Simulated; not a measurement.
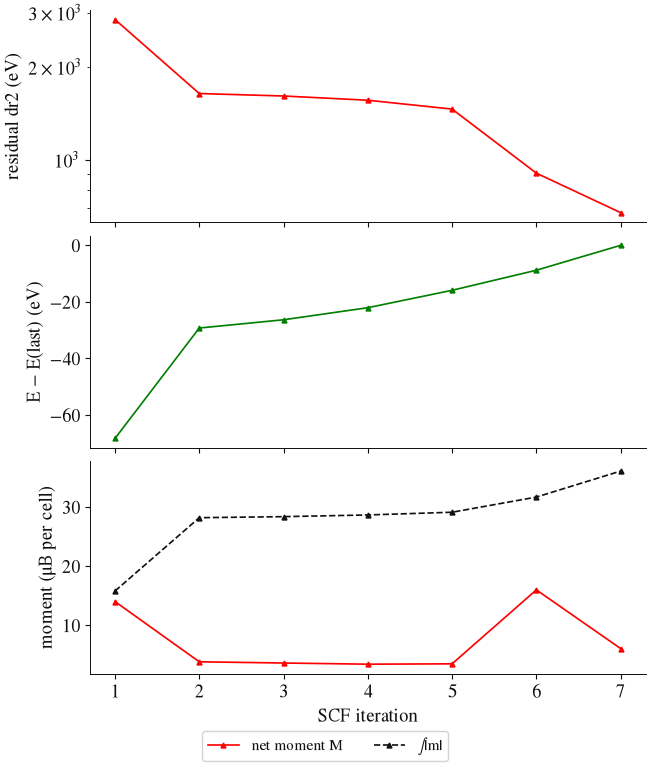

The plot shows the SCF iterations of a calculation: density residual dr2, Harris–Foulkes energy less its last value, magnetic moments. dr2 is the charge part; the magnetisation has a residual of its own.

Program: an electronic-structure code.

```
crystal:
  lattice:
    - [-7.3554163868, 0.0, 0.0]
    - [-3.6777081934, 6.3699774464, -1.5e-09]
    - [-3.6777081934, 2.1233258137, -7.1175102584]
  atoms:
    - { symbol: C, position: [-0.0006455519, 0.4982605297, 0.4987271941], spin: 0.12 }
    - { symbol: C, position: [-0.0062450304, 0.0053608625, 0.4978122507], spin: -0.12 }
    - { symbol: C, position: [0.5015278411, 0.4941908073, 0.5034818576], spin: 0.12 }
    - { symbol: C, position: [0.5013665571, -0.0046503862, 0.5035246152], spin: 0.12 }
    - { symbol: Cl, position: [0.5022257361, 3.99553e-05, 1.0015921003] }
    - { symbol: Cl, position: [0.4990740853, 0.5055791849, -0.0024782954] }
    - { symbol: Cl, position: [-0.002250924, 0.0011205512, 1.0009799691] }
    - { symbol: Cl, position: [-0.0030139338, 0.503632473, 0.0020250245] }
    - { symbol: Gd, position: [0.2660678284, 0.7670516209, 0.6945662131], spin: 7.0 }
    - { symbol: Gd, position: [0.2736860172, 0.2721857819, 0.6883467755], spin: -7.0 }
    - { symbol: Gd, position: [0.7684378808, 0.7659603677, 0.7011015759], spin: 7.0 }
    - { symbol: Gd, position: [0.7695261418, 0.2730584978, 0.6910097198], spin: -7.0 }
    - { symbol: Gd, position: [0.7281945854, 0.2275322667, 0.3093971627], spin: 7.0 }
    - { symbol: Bi, position: [0.7304270574, 0.7299398608, 0.3136024275] }
    - { symbol: Gd, position: [0.2288382263, 0.2342238541, 0.3090154936], spin: 7.0 }
    - { symbol: Bi, position: [0.2284126714, 0.7291638346, 0.3073054115] }
basis:
  ecutwfc: 420
kpoints:
  mp_grid: { grid: [6, 6, 4] }
hamiltonian:
  xc: pbe
scf:
  occupations: { method: gaussian, width: 0.05 }
  lower_state_search: "off"
output:
  forces: true
  stress: true
  eigenvalues: true
  populations: true
  write_density: true
  write_potential: true
  elf: true
  volumetric_format: npy
magnetization:
  spin_polarized: true
relax:
  adjacent_minimum: "off"
  f_tol: 0.03
  max_steps: 45
  cell: { stress_tol: 0.2 }
```

Launched with:
```bash
dft run input.yaml --threads 8 --pin off --max-ram 14336MiB --backend cpu --events-out ev --progress --plain --runs-dir out
```

Was self-consistency reached?

Answer. It did not finish: the time limit cut it off after 7 iterations. The residual is still falling at the last step (down to 700).

What happens to the magnetisation?

Answer. The net moment doesn't settle. Over the last points it still swings between 3.5 and 16.0 μB per cell.

The PBE cell relaxation behind this (16 atoms in its input) was stopped at its time limit after 90 s of wall time on 8 threads of Arm Neoverse V1, with a peak memory of 5 GiB. The host was shared, so the time is rough. The program was a development build.
